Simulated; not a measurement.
# BeS (F-43m): scan of the energy under strain, by script

The task is a scan of the energy under strain, for BeS (F-43m).

The COD entry's cell or inner coordinates are ideal or old and differ from later refinements, so a difference from it is no clean test against experiment.

Program: an electronic-structure code, driven from Python. Level of theory: DFT PBE, plane waves, PAW. These are calculated values, not measurements.

### 1 The structure

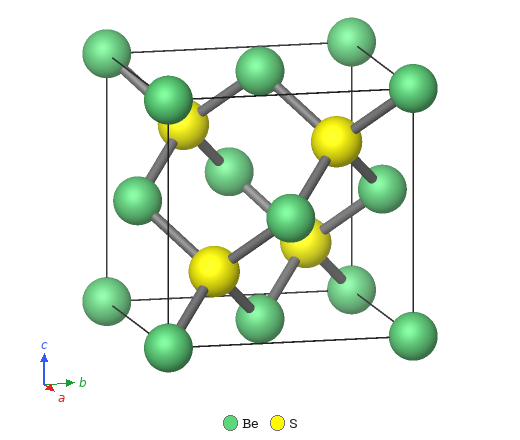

The starting structure, viewed slightly off an axis; beryllium green, sulfur yellow. The cell is the conventional one. Atoms on cell faces are repeated.

No structure file is read: the coordinates are typed or built in the script.

### 2 Script

strain.py reads:

```python
'''Energy of BeS under shear strain, ions carried with the cell.'''

import warnings

import dft
import numpy as np

XC = 'pbe'
OCCUPATIONS = 'gaussian'
WIDTH_EV = 0.02
ECUT = 520
KGRID = (7, 7, 7)

vectors0 = np.array([
    [0.0, 2.425, 2.425],
    [2.425, 0.0, 2.425],
    [2.425, 2.425, 0.0],
])
sites = [
    ('Be', (0.0, 0.0, 0.0)),
    ('S', (0.25, 0.25, 0.25)),
]


def crystal_on(cell):
    crystal = dft.Crystal(lattice=dft.Lattice.of(cell))
    for symbol, position in sites:
        crystal = crystal.atom(symbol, position)
    return crystal


def main() -> None:
    warnings.simplefilter('ignore', dft.DeckWarning)

    # clamped ions: the fractional positions stay as typed
    values = np.linspace(-0.03, 0.03, 5)
    energies = []
    for d in values:
        strain = np.array([[0, d / 2, 0], [d / 2, 0, 0], [0, 0, 0]])
        cell = vectors0 @ (np.eye(3) + strain)
        base = (
            crystal_on(cell).calculation()
            .functional(XC)
            .pseudopotentials('paw')
            .occupations(OCCUPATIONS, width=WIDTH_EV)
            .basis(ECUT)
            .kpoints(*KGRID)
            .stress()
        )
        summary = base.run().report
        energies.append(summary['free_energy_ev'] / len(sites))
        s = summary['stress_gpa']
        print(f'd = {d:+.4f}  stress xx yy zz xy (GPa, compression positive): {s[0][0]:8.3f} {s[1][1]:8.3f} {s[2][2]:8.3f} {s[0][1]:8.3f}')
    energies = np.array(energies)

    for value, e in zip(values, energies):
        print(f'strain {value:7.3f}   E - Emin = {1000 * (e - energies.min()):9.3f} meV/atom')
    np.savetxt('strain.csv', np.column_stack([values, energies]), fmt='%.6f', delimiter=',', header='strain,energy_eV_per_atom')
    curvature = 2 * np.polyfit(values, energies, 3)[1]
    volume = abs(np.linalg.det(vectors0)) / len(sites)
    print(f'd2E/dd2 over the volume: {curvature / volume * 160.21766:.1f} GPa')


if __name__ == '__main__':
    main()
```

### 3 What the engine is handed

The engine receives this input (first run):

```yaml
crystal:
  lattice:
    - [-0.036375, 2.425, 2.425]
    - [2.425, -0.036375, 2.425]
    - [2.3886249999999998, 2.3886249999999998, 0.0]
  atoms:
    - { symbol: Be, position: [0.0, 0.0, 0.0] }
    - { symbol: S, position: [0.25, 0.25, 0.25] }
basis:
  ecutwfc: 520.0
kpoints:
  mp_grid:
    grid: [7, 7, 7]
hamiltonian:
  xc: pbe
  pseudopotentials:
    kind: paw
scf:
  occupations:
    method: gaussian
    width: 0.02
output:
  stress: true
```

### 4 The run

Run with:

```console
$ python strain.py
```

Output:

```text
d = -0.0300  stress xx yy zz xy (GPa, compression positive):    1.695    1.695    1.621    2.945
d = -0.0150  stress xx yy zz xy (GPa, compression positive):    1.590    1.590    1.572    1.471
d = +0.0000  stress xx yy zz xy (GPa, compression positive):    1.555    1.555    1.555    0.000
d = +0.0150  stress xx yy zz xy (GPa, compression positive):    1.590    1.590    1.572   -1.471
d = +0.0300  stress xx yy zz xy (GPa, compression positive):    1.695    1.695    1.621   -2.945
strain  -0.030   E - Emin =     3.962 meV/atom
strain  -0.015   E - Emin =     0.990 meV/atom
strain   0.000   E - Emin =     0.000 meV/atom
strain   0.015   E - Emin =     0.990 meV/atom
strain   0.030   E - Emin =     3.961 meV/atom
d2E/dd2 over the volume: 98.9 GPa
```

Wall time 2.7 s (1 thread of AMD EPYC 9R45 (Zen 5), shared host); peak memory 0.39 GiB.

strain.csv, as written:

```csv
# strain,energy_eV_per_atom
-0.030000,-498.477556
-0.015000,-498.480528
0.000000,-498.481518
0.015000,-498.480528
0.030000,-498.477556
```

### 5 Inputs of later runs

The engine's inputs for some of the other runs:

Run 2, against run 1:

```diff
@@ -3,3 +3,3 @@
-    - [-0.036375, 2.425, 2.425]
-    - [2.425, -0.036375, 2.425]
-    - [2.3886249999999998, 2.3886249999999998, 0.0]
+    - [-0.0181875, 2.425, 2.425]
+    - [2.425, -0.0181875, 2.425]
+    - [2.4068125, 2.4068125, 0.0]
```

Run 3, against run 1:

```diff
@@ -3,3 +3,3 @@
-    - [-0.036375, 2.425, 2.425]
-    - [2.425, -0.036375, 2.425]
-    - [2.3886249999999998, 2.3886249999999998, 0.0]
+    - [0.0, 2.425, 2.425]
+    - [2.425, 0.0, 2.425]
+    - [2.425, 2.425, 0.0]
```

Run 4, against run 1:

```diff
@@ -3,3 +3,3 @@
-    - [-0.036375, 2.425, 2.425]
-    - [2.425, -0.036375, 2.425]
-    - [2.3886249999999998, 2.3886249999999998, 0.0]
+    - [0.0181875, 2.425, 2.425]
+    - [2.425, 0.0181875, 2.425]
+    - [2.4431874999999996, 2.4431874999999996, 0.0]
```

Lines on the test bed's own set-up are left out of the output.

### 6 The engine's runs

One row for each of the 5 runs:

| run | strain | energy from run 3 (meV/atom) | pressure (GPa) | SCF cycles | CPU time (s) |
| --- | --- | --- | --- | --- | --- |
| 1 | -0.030 | 3.96 | 1.67 | 6 | 0.56 |
| 2 | -0.015 | 0.99 | 1.58 | 6 | 0.51 |
| 3 | 0.000 | 0.00 | 1.56 | 6 | 0.2 |
| 4 | 0.015 | 0.99 | 1.58 | 6 | 0.54 |
| 5 | 0.030 | 3.96 | 1.67 | 6 | 0.54 |

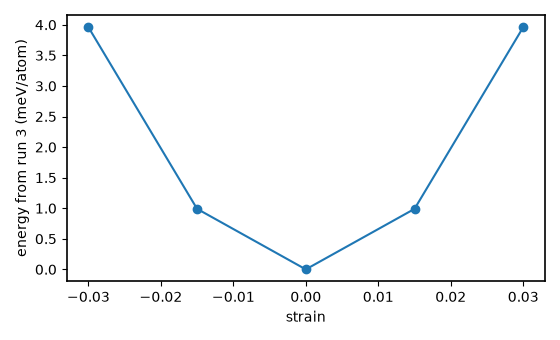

Energy against strain; lines join the points.

### 7 Results

```
                  quantity          value
curvature under the strain       98.9 GPa
             runs compared              5
           range of energy  3.96 meV/atom
      lowest point, strain          0.000
```

What this shows: Against the unstrained cell the energy per atom changes by +3.96 meV at one end of the scan and +3.96 meV at the other, and its second derivative over the volume is 98.9 GPa. What to keep in mind:
- The curvature belongs to this strain pattern and to the cell's stress; it equals a single elastic constant only for simple patterns.
- Of the deposited cell: the entry's cell lengths or inner coordinates differ somewhat from later room-temperature determinations.
- The ions keep their fractional positions (clamped ions).
